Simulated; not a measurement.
# Molecular dynamics of CH6BBrOSi (part 1 of 3)

CH6BBrOSi, SMILES BOC([SiH3])Br, computed with RKS PBE-d3bj/def2-SVP.

The geometry comes from this level: PBE0-D4/def2-TZVP. Figures and captions count atoms from 1; the log counts them from 0 in places.

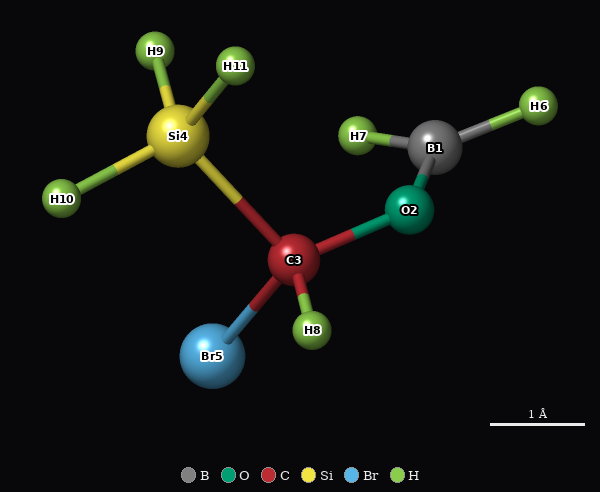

The structure as given in the input (ball-and-stick view, seen at a tilt; atoms are numbered from 1 in the order of the input). Bond lengths as drawn: Br–C 1.97 Å, B–H 1.19 to 1.20 Å, B–O 1.35 Å, C–H 1.09 Å, C–O 1.40 Å, C–Si 1.90 Å and H–Si 1.48 to 1.49 Å.

The input
```yaml
crystal:
  periodic: [false, false, false]
  atoms:
    - {symbol: B, position_ang: [-1.008275, 1.349870, 1.021340]}
    - {symbol: O, position_ang: [0.274986, 0.961592, 0.851332]}
    - {symbol: C, position_ang: [0.802912, 0.327445, -0.275424]}
    - {symbol: Si, position_ang: [0.319809, -1.508903, -0.386676]}
    - {symbol: Br, position_ang: [0.275192, 1.173420, -1.974528]}
    - {symbol: H, position_ang: [-1.265011, 1.801399, 2.096479]}
    - {symbol: H, position_ang: [-1.810740, 1.233941, 0.143106]}
    - {symbol: H, position_ang: [1.881402, 0.477311, -0.249300]}
    - {symbol: H, position_ang: [-1.156252, -1.577702, -0.504454]}
    - {symbol: H, position_ang: [0.987745, -2.112713, -1.563169]}
    - {symbol: H, position_ang: [0.763632, -2.182759, 0.861695]}
basis:
  gaussian: {orbitals: def2-SVP}
hamiltonian: {xc: {name: PBE}, dispersion: d3bj}
md: {timestep: 2 fs, n_steps: 50, ensemble: nvt_nose_hoover, temperature: 1000, initial_velocities: maxwell_boltzmann, seed: 933}
```

Run as:
```bash
dft run in.yaml --threads 4 --pin off --events-out ev --progress --plain --max-ram 10444MiB
```

What the program printed
```
Functional definition: PBE
  name "PBE"
  cite "Perdew, Burke & Ernzerhof, Phys. Rev. Lett. 77, 3865 (1996) doi:10.1103/PhysRevLett.77.3865"
  parent pbe
  parameter kappa = 0.804
  parameter beta = 0.06672455060314922
  exchange = pbe_x(kappa = kappa, mu = beta*pi^2/3)
  correlation = pbe_c(beta = beta)
1344 factors; their error is unknown
mean field evaluation 1: about -81743.6803 eV, gradient 4.6e1 eV
mean field evaluation 2: about -81724.3468 eV, gradient 1.0e2 eV
mean field evaluation 4: about -81748.6379 eV, gradient 9.3e0 eV
mean field evaluation 8: about -81748.8349 eV, gradient 1.5e-1 eV
mean field evaluation 16: about -81748.7273 eV, gradient 1.5e-4 eV
mean field -81748.72731806 eV, -3004.2103176610 hartree, gradient 1.7e-5 eV, S^2 0.000000; 0 other end points of the search recorded, 0 dependent functions left out
the calculation of the forces begins
reference -81748.72735684 eV, -3004.2103190863 hartree; 37, 37 occupied and 85, 85 virtual orbitals, 1344 factors
md step     0: t =     0.00 fs  T =  1000.0 K  F+E_penalty+E_count = -81749.00347472 eV  E_kin = 1.163340 eV  conserved = -81747.84013473 eV  (28 SCF iters)
these checks for a lower state are left out or cut short: starts, cluster_reference, orbital_swaps, neighbouring_geometries, increment
1344 factors; their error is unknown
mean field -81748.27249343 eV, -3004.1936031643 hartree, gradient 2.4e-5 eV, S^2 0.000000; 0 other end points of the search recorded, 0 dependent functions left out
the calculation of the forces begins
reference -81748.27253198 eV, -3004.1936045810 hartree; 37, 37 occupied and 85, 85 virtual orbitals, 1344 factors
md step     1: t =     2.00 fs  T =   686.5 K  F+E_penalty+E_count = -81748.54949194 eV  E_kin = 0.798630 eV  conserved = -81747.75088723 eV  (30 SCF iters, 5 dispersion substeps)
[... from here on the SCF iterations and repeated set-up lines of each step are left out, up to the last step ...]
md step     2: t =     4.00 fs  T =   610.3 K  F+E_penalty+E_count = -81748.47323092 eV  E_kin = 0.709937 eV  conserved = -81747.76351073 eV  (30 SCF iters, 5 dispersion substeps)
md step     3: t =     6.00 fs  T =   743.2 K  F+E_penalty+E_count = -81748.68751689 eV  E_kin = 0.864630 eV  conserved = -81747.82354125 eV  (29 SCF iters, 5 dispersion substeps)
md step     4: t =     8.00 fs  T =   489.5 K  F+E_penalty+E_count = -81748.33093774 eV  E_kin = 0.569426 eV  conserved = -81747.76272531 eV  (30 SCF iters, 5 dispersion substeps)
md step     5: t =    10.00 fs  T =   306.4 K  F+E_penalty+E_count = -81748.10701593 eV  E_kin = 0.356501 eV  conserved = -81747.75226977 eV  (30 SCF iters, 5 dispersion substeps)
md step     6: t =    12.00 fs  T =   420.1 K  F+E_penalty+E_count = -81748.25116504 eV  E_kin = 0.488692 eV  conserved = -81747.76496576 eV  (30 SCF iters, 5 dispersion substeps)
md step     7: t =    14.00 fs  T =   660.1 K  F+E_penalty+E_count = -81748.55257984 eV  E_kin = 0.767917 eV  conserved = -81747.78853906 eV  (30 SCF iters, 5 dispersion substeps)
md step     8: t =    16.00 fs  T =   694.1 K  F+E_penalty+E_count = -81748.62274521 eV  E_kin = 0.807505 eV  conserved = -81747.82107181 eV  (31 SCF iters, 5 dispersion substeps)
md step     9: t =    18.00 fs  T =   455.8 K  F+E_penalty+E_count = -81748.25187078 eV  E_kin = 0.530274 eV  conserved = -81747.72926239 eV  (30 SCF iters, 5 dispersion substeps)
md step    10: t =    20.00 fs  T =   585.9 K  F+E_penalty+E_count = -81748.47079366 eV  E_kin = 0.681570 eV  conserved = -81747.79881738 eV  (31 SCF iters, 5 dispersion substeps)
md step    11: t =    22.00 fs  T =   662.0 K  F+E_penalty+E_count = -81748.56533117 eV  E_kin = 0.770096 eV  conserved = -81747.80738689 eV  (30 SCF iters, 5 dispersion substeps)
md step    12: t =    24.00 fs  T =   405.1 K  F+E_penalty+E_count = -81748.22152218 eV  E_kin = 0.471241 eV  conserved = -81747.76480086 eV  (31 SCF iters, 5 dispersion substeps)
md step    13: t =    26.00 fs  T =   250.4 K  F+E_penalty+E_count = -81748.02489782 eV  E_kin = 0.291294 eV  conserved = -81747.74975882 eV  (31 SCF iters, 5 dispersion substeps)
md step    14: t =    28.00 fs  T =   403.4 K  F+E_penalty+E_count = -81748.21847591 eV  E_kin = 0.469311 eV  conserved = -81747.76720001 eV  (31 SCF iters, 5 dispersion substeps)
md step    15: t =    30.00 fs  T =   631.7 K  F+E_penalty+E_count = -81748.53185517 eV  E_kin = 0.734861 eV  conserved = -81747.81829823 eV  (29 SCF iters, 5 dispersion substeps)
md step    16: t =    32.00 fs  T =   472.6 K  F+E_penalty+E_count = -81748.30837159 eV  E_kin = 0.549760 eV  conserved = -81747.78361434 eV  (31 SCF iters, 5 dispersion substeps)
md step    17: t =    34.00 fs  T =   364.2 K  F+E_penalty+E_count = -81748.12447351 eV  E_kin = 0.423710 eV  conserved = -81747.72878732 eV  (30 SCF iters, 5 dispersion substeps)
md step    18: t =    36.00 fs  T =   668.7 K  F+E_penalty+E_count = -81748.57465978 eV  E_kin = 0.777900 eV  conserved = -81747.82884108 eV  (29 SCF iters, 5 dispersion substeps)
md step    19: t =    38.00 fs  T =   578.1 K  F+E_penalty+E_count = -81748.42917177 eV  E_kin = 0.672510 eV  conserved = -81747.79386564 eV  (31 SCF iters, 5 dispersion substeps)
md step    20: t =    40.00 fs  T =   278.9 K  F+E_penalty+E_count = -81748.02623463 eV  E_kin = 0.324429 eV  conserved = -81747.74271410 eV  (30 SCF iters, 5 dispersion substeps)
md step    21: t =    42.00 fs  T =   283.0 K  F+E_penalty+E_count = -81748.04838146 eV  E_kin = 0.329205 eV  conserved = -81747.76272010 eV  (31 SCF iters, 5 dispersion substeps)
md step    22: t =    44.00 fs  T =   465.5 K  F+E_penalty+E_count = -81748.26853768 eV  E_kin = 0.541526 eV  conserved = -81747.77434173 eV  (31 SCF iters, 5 dispersion substeps)
md step    23: t =    46.00 fs  T =   586.5 K  F+E_penalty+E_count = -81748.43959692 eV  E_kin = 0.682333 eV  conserved = -81747.81020313 eV  (30 SCF iters, 5 dispersion substeps)
md step    24: t =    48.00 fs  T =   454.2 K  F+E_penalty+E_count = -81748.22053895 eV  E_kin = 0.528363 eV  conserved = -81747.75089816 eV  (31 SCF iters, 5 dispersion substeps)
md step    25: t =    50.00 fs  T =   586.1 K  F+E_penalty+E_count = -81748.38578421 eV  E_kin = 0.681886 eV  conserved = -81747.76869722 eV  (30 SCF iters, 5 dispersion substeps)
md step    26: t =    52.00 fs  T =   837.0 K  F+E_penalty+E_count = -81748.71854672 eV  E_kin = 0.973759 eV  conserved = -81747.81820610 eV  (30 SCF iters, 5 dispersion substeps)
md step    27: t =    54.00 fs  T =   675.8 K  F+E_penalty+E_count = -81748.47889917 eV  E_kin = 0.786194 eV  conserved = -81747.77547482 eV  (30 SCF iters, 5 dispersion substeps)
md step    28: t =    56.00 fs  T =   437.8 K  F+E_penalty+E_count = -81748.16784845 eV  E_kin = 0.509358 eV  conserved = -81747.74834307 eV  (30 SCF iters, 5 dispersion substeps)
md step    29: t =    58.00 fs  T =   448.7 K  F+E_penalty+E_count = -81748.18181400 eV  E_kin = 0.521975 eV  conserved = -81747.75558202 eV  (31 SCF iters, 5 dispersion substeps)
md step    30: t =    60.00 fs  T =   652.3 K  F+E_penalty+E_count = -81748.44166075 eV  E_kin = 0.758866 eV  conserved = -81747.78616168 eV  (31 SCF iters, 5 dispersion substeps)
md step    31: t =    62.00 fs  T =   638.1 K  F+E_penalty+E_count = -81748.44605944 eV  E_kin = 0.742330 eV  conserved = -81747.81627816 eV  (31 SCF iters, 5 dispersion substeps)
md step    32: t =    64.00 fs  T =   347.4 K  F+E_penalty+E_count = -81748.00550962 eV  E_kin = 0.404181 eV  conserved = -81747.72108105 eV  (30 SCF iters, 5 dispersion substeps)
md step    33: t =    66.00 fs  T =   525.9 K  F+E_penalty+E_count = -81748.26747163 eV  E_kin = 0.611816 eV  conserved = -81747.78206554 eV  (30 SCF iters, 5 dispersion substeps)
md step    34: t =    68.00 fs  T =   717.6 K  F+E_penalty+E_count = -81748.51435446 eV  E_kin = 0.834843 eV  conserved = -81747.81568320 eV  (31 SCF iters, 5 dispersion substeps)
md step    35: t =    70.00 fs  T =   483.3 K  F+E_penalty+E_count = -81748.16372232 eV  E_kin = 0.562263 eV  conserved = -81747.74724392 eV  (30 SCF iters, 5 dispersion substeps)
md step    36: t =    72.00 fs  T =   364.9 K  F+E_penalty+E_count = -81748.01992800 eV  E_kin = 0.424550 eV  conserved = -81747.74814740 eV  (31 SCF iters, 5 dispersion substeps)
md step    37: t =    74.00 fs  T =   490.5 K  F+E_penalty+E_count = -81748.17443368 eV  E_kin = 0.570642 eV  conserved = -81747.76384742 eV  (29 SCF iters, 5 dispersion substeps)
md step    38: t =    76.00 fs  T =   628.0 K  F+E_penalty+E_count = -81748.35229124 eV  E_kin = 0.730584 eV  conserved = -81747.79152975 eV  (28 SCF iters, 5 dispersion substeps)
md step    39: t =    78.00 fs  T =   535.7 K  F+E_penalty+E_count = -81748.22046163 eV  E_kin = 0.623200 eV  conserved = -81747.77742555 eV  (31 SCF iters, 5 dispersion substeps)
md step    40: t =    80.00 fs  T =   422.7 K  F+E_penalty+E_count = -81748.04500583 eV  E_kin = 0.491799 eV  conserved = -81747.74205576 eV  (30 SCF iters, 5 dispersion substeps)
md step    41: t =    82.00 fs  T =   592.8 K  F+E_penalty+E_count = -81748.28404537 eV  E_kin = 0.689611 eV  conserved = -81747.79268887 eV  (29 SCF iters, 5 dispersion substeps)
md step    42: t =    84.00 fs  T =   614.3 K  F+E_penalty+E_count = -81748.28946654 eV  E_kin = 0.714615 eV  conserved = -81747.78444194 eV  (30 SCF iters, 5 dispersion substeps)
md step    43: t =    86.00 fs  T =   422.6 K  F+E_penalty+E_count = -81748.01465254 eV  E_kin = 0.491655 eV  conserved = -81747.74243989 eV  (29 SCF iters, 5 dispersion substeps)
md step    44: t =    88.00 fs  T =   416.7 K  F+E_penalty+E_count = -81748.00670784 eV  E_kin = 0.484780 eV  conserved = -81747.74947691 eV  (30 SCF iters, 5 dispersion substeps)
md step    45: t =    90.00 fs  T =   592.5 K  F+E_penalty+E_count = -81748.21278052 eV  E_kin = 0.689261 eV  conserved = -81747.76095899 eV  (29 SCF iters, 5 dispersion substeps)
md step    46: t =    92.00 fs  T =   768.5 K  F+E_penalty+E_count = -81748.43272683 eV  E_kin = 0.894015 eV  conserved = -81747.78955925 eV  (30 SCF iters, 5 dispersion substeps)
md step    47: t =    94.00 fs  T =   753.9 K  F+E_penalty+E_count = -81748.37642998 eV  E_kin = 0.877001 eV  conserved = -81747.76523265 eV  (29 SCF iters, 5 dispersion substeps)
md step    48: t =    96.00 fs  T =   729.1 K  F+E_penalty+E_count = -81748.31830223 eV  E_kin = 0.848168 eV  conserved = -81747.75042711 eV  (30 SCF iters, 5 dispersion substeps)
md step    49: t =    98.00 fs  T =   847.9 K  F+E_penalty+E_count = -81748.47891343 eV  E_kin = 0.986367 eV  conserved = -81747.78812922 eV  (30 SCF iters, 5 dispersion substeps)
these checks for a lower state are left out or cut short: starts, cluster_reference, orbital_swaps, neighbouring_geometries, increment
1344 factors; their error is unknown
mean field -81748.09760465 eV, -3004.1871761201 hartree, gradient 1.2e-5 eV, S^2 0.000000; 0 other end points of the search recorded, 0 dependent functions left out
the calculation of the forces begins
reference -81748.09764570 eV, -3004.1871776289 hartree; 37, 37 occupied and 85, 85 virtual orbitals, 1344 factors
1344 factors; their error is unknown
mean field evaluation 416: about -81748.2067 eV, gradient 1.5e-1 eV
mean field -81748.09760465 eV, -3004.1871761201 hartree, gradient 1.2e-5 eV, S^2 0.000000; 1 other end points of the search recorded, 0 dependent functions left out
the calculation of the forces begins
reference -81748.09764570 eV, -3004.1871776289 hartree; 37, 37 occupied and 85, 85 virtual orbitals, 1344 factors
md step    50: t =   100.00 fs  T =   767.0 K  F+E_penalty+E_count = -81748.35695054 eV  E_kin = 0.892233 eV  conserved = -81747.77577845 eV  (29 SCF iters, 5 dispersion substeps)
```

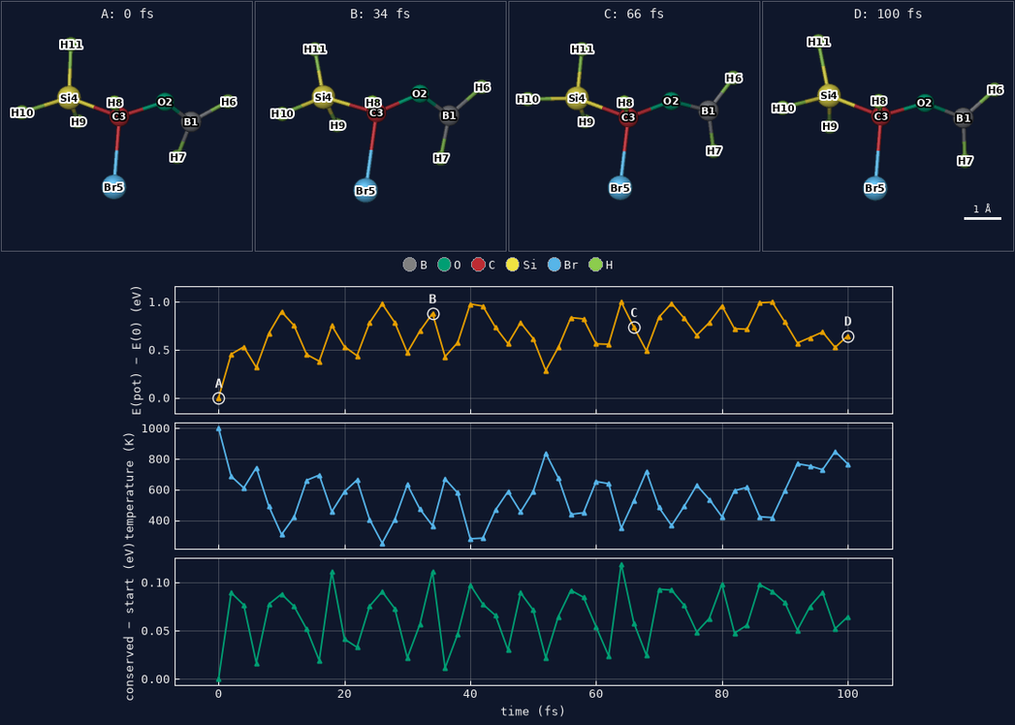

Frames of the molecular dynamics (ball-and-stick, seen at a tilt) above the curves, on which the letters mark them. The trajectory kept here has 51 frames over 100 fs. The temperature starts at 1000 K, ranges from 250 to 1000 K and averages 588 K over the second half. The potential energy ends 0.647 eV above its first value. The conserved quantity stays within 0.12 eV. After an unweighted best fit of the last frame on the first, the root-mean-square displacement is 0.32 Å, and H7 has moved furthest (0.69 Å).

```
Total energy: -81748.35699159 eV, -3004.1967084145 hartree
Atom 0 at    -0.984246     1.551396     1.229822 Å, force    -0.121518    -0.258725    -1.682187 eV/Å
Atom 1 at     0.162469     0.891063     0.817090 Å, force    -1.104603     0.822415     1.881710 eV/Å
Atom 2 at     0.782486     0.307866    -0.248732 Å, force    -1.460801    -0.085435    -0.128977 eV/Å
Atom 3 at     0.357777    -1.582147    -0.369346 Å, force     1.029370    -0.938256    -2.205661 eV/Å
Atom 4 at     0.276473     1.185937    -2.008678 Å, force     0.059841    -0.248635     0.126975 eV/Å
Atom 5 at    -1.206812     1.743699     2.409538 Å, force     0.429616    -0.154885     0.041225 eV/Å
Atom 6 at    -1.843541     1.925314     0.376349 Å, force     0.773474    -0.280539     0.509881 eV/Å
Atom 7 at     1.836391     0.517599    -0.147050 Å, force     1.034605     0.001528    -0.177514 eV/Å
Atom 8 at    -1.181219    -1.794679    -0.787311 Å, force     1.479529     0.175975     0.578806 eV/Å
Atom 9 at     1.428558    -2.009685    -1.544926 Å, force    -1.424174     0.396257     0.887285 eV/Å
Atom 10 at     0.979573    -2.502740     0.691586 Å, force    -0.695339     0.570299     0.168456 eV/Å
Dipole moment:     0.104093    -0.209033     0.203701 e Å
```

Trajectory as extended XYZ (Å, eV, eV/Å), 51 frames, from step=0 to step=50
```
11
Properties=species:S:1:pos:R:3:forces:R:3 step=0 time_fs=0.0 energy=-81749.00348 temperature=1000.0
B    -1.0083    1.3499    1.0213   -0.0303   0.0363   0.0403
O     0.2750    0.9616    0.8513    0.1999  -0.0040   0.2782
C     0.8029    0.3274   -0.2754   -0.2087   0.0221   0.0003
Si    0.3198   -1.5089   -0.3867    0.0118  -0.0836   0.0099
Br    0.2752    1.1734   -1.9745   -0.1121   0.1810  -0.4111
H    -1.2650    1.8014    2.0965   -0.0893   0.1762   0.4419
H    -1.8107    1.2339    0.1431   -0.3175  -0.0356  -0.3646
H     1.8814    0.4773   -0.2493    0.6216   0.0341   0.0094
H    -1.1563   -1.5777   -0.5045   -0.3170  -0.0175  -0.0240
H     0.9877   -2.1127   -1.5632    0.1496  -0.1450  -0.2525
H     0.7636   -2.1828    0.8617    0.0921  -0.1640   0.2722
11
Properties=species:S:1:pos:R:3:forces:R:3 step=1 time_fs=2.0 energy=-81748.54949 temperature=686.5
B    -1.0232    1.3417    1.0330    0.7949  -0.2208  -1.2473
O     0.2819    0.9552    0.8754   -0.5016   0.0671   0.1333
C     0.8077    0.3348   -0.2488    1.2388   0.1082  -0.3789
Si    0.3178   -1.5138   -0.3904   -0.0282   2.1436   0.4108
Br    0.2750    1.1740   -1.9837   -0.0650   0.1455  -0.1545
H    -1.1994    1.7954    2.0782   -0.5848   0.5433   1.4430
H    -1.8031    1.2835    0.1056   -0.0834  -0.1029   0.0822
H     1.9362    0.5194   -0.2319   -0.9880  -0.3199  -0.0268
H    -1.0832   -1.6432   -0.4746   -1.9716   0.0199  -0.1754
H     0.9102   -2.0543   -1.5096    1.3347  -1.1760  -2.1569
H     0.7016   -2.0700    0.8256    0.8541  -1.2082   2.0706
11
Properties=species:S:1:pos:R:3:forces:R:3 step=2 time_fs=4.0 energy=-81748.47323 temperature=610.3
B    -1.0353    1.3328    1.0402    1.0850   0.2815  -0.7768
O     0.2875    0.9490    0.8999   -1.0052   0.1031  -0.0413
C     0.8165    0.3424   -0.2234    1.3497   0.0115  -0.7359
Si    0.3158   -1.5157   -0.3935    0.0390   2.2064   0.5902
Br    0.2749    1.1746   -1.9930   -0.0103   0.1106   0.0753
H    -1.1562    1.8103    2.1151   -0.6984   0.1817   0.7065
H    -1.7987    1.3292    0.0712    0.1450  -0.1914   0.5156
H     1.9533    0.5491   -0.2155   -1.2708  -0.4515  -0.0318
H    -1.0857   -1.7080   -0.4515   -1.8579   0.1066  -0.1918
H     0.8837   -2.0410   -1.5387    1.3275  -1.1511  -1.9725
H     0.6723   -2.0035    0.8687    0.8961  -1.2075   1.8625
11
Properties=species:S:1:pos:R:3:forces:R:3 step=3 time_fs=6.0 energy=-81748.68752 temperature=743.2
B    -1.0435    1.3249    1.0446    1.2877   0.9884   0.5169
O     0.2908    0.9430    0.9242   -1.2814   0.1079  -0.2311
C     0.8296    0.3501   -0.2003    0.0205  -0.3296  -0.9664
Si    0.3138   -1.5146   -0.3958    0.0486   0.5417   0.5421
Br    0.2747    1.1753   -2.0023    0.0515   0.0641   0.2887
H    -1.1397    1.8321    2.1791   -0.6762  -0.4209  -0.5892
H    -1.7887    1.3675    0.0566    0.1743  -0.2761   0.6275
H     1.9216    0.5617   -0.2003   -0.1322  -0.2682  -0.0405
H    -1.1593   -1.7687   -0.4357   -0.1937   0.3818  -0.1494
H     0.9080   -2.0717   -1.6432    0.3260  -0.2357   0.1217
H     0.6772   -1.9832    0.9832    0.3749  -0.5534  -0.1203
11
Properties=species:S:1:pos:R:3:forces:R:3 step=4 time_fs=8.0 energy=-81748.33094 temperature=489.5
B    -1.0471    1.3205    1.0509    1.4699   1.2988   1.3612
O     0.2909    0.9373    0.9480   -1.2743   0.0652  -0.4687
C     0.8428    0.3568   -0.1804   -1.9622  -0.7510  -1.0278
Si    0.3119   -1.5127   -0.3974   -0.0721  -0.5487   0.5738
Br    0.2745    1.1761   -2.0114    0.1134   0.0109   0.4942
H    -1.1491    1.8378    2.2205   -0.6174  -0.6917  -1.1674
H    -1.7720    1.3953    0.0660    0.0133  -0.3178   0.4027
H     1.8849    0.5639   -0.1866    1.6061   0.0932  -0.0532
H    -1.2404   -1.8148   -0.4256    1.0578   0.6217  -0.1284
H     0.9449   -2.1114   -1.7432   -0.3310   0.3693   1.4545
H     0.6966   -1.9841    1.0931   -0.0035  -0.1500  -1.4408
11
Properties=species:S:1:pos:R:3:forces:R:3 step=5 time_fs=10.0 energy=-81748.10702 temperature=306.4
B    -1.0455    1.3207    1.0620    1.4823   1.1802   1.4648
O     0.2880    0.9317    0.9706   -0.9898  -0.0106  -0.7298
C     0.8497    0.3610   -0.1637   -1.5000  -0.6462  -1.0091
Si    0.3098   -1.5116   -0.3982   -0.0671  -0.9041   0.6449
Br    0.2744    1.1768   -2.0203    0.1534  -0.0280   0.6758
H    -1.1821    1.8170    2.2172   -0.5323  -0.5800  -0.8998
H    -1.7548    1.4110    0.0909   -0.2061  -0.3101   0.0153
H     1.9097    0.5697   -0.1750    0.8909  -0.0001  -0.0170
H    -1.2810   -1.8371   -0.4205    1.4977   0.7150  -0.1228
H     0.9691   -2.1371   -1.7875   -0.5619   0.5914   1.8640
H     0.7158   -1.9908    1.1479   -0.1670  -0.0074  -1.8862
```

Timing: the run behind this (11 atoms in its input) needed 59 s on 4 threads of Arm Neoverse V2. The host was shared, so the time is rough. The program was a development build.
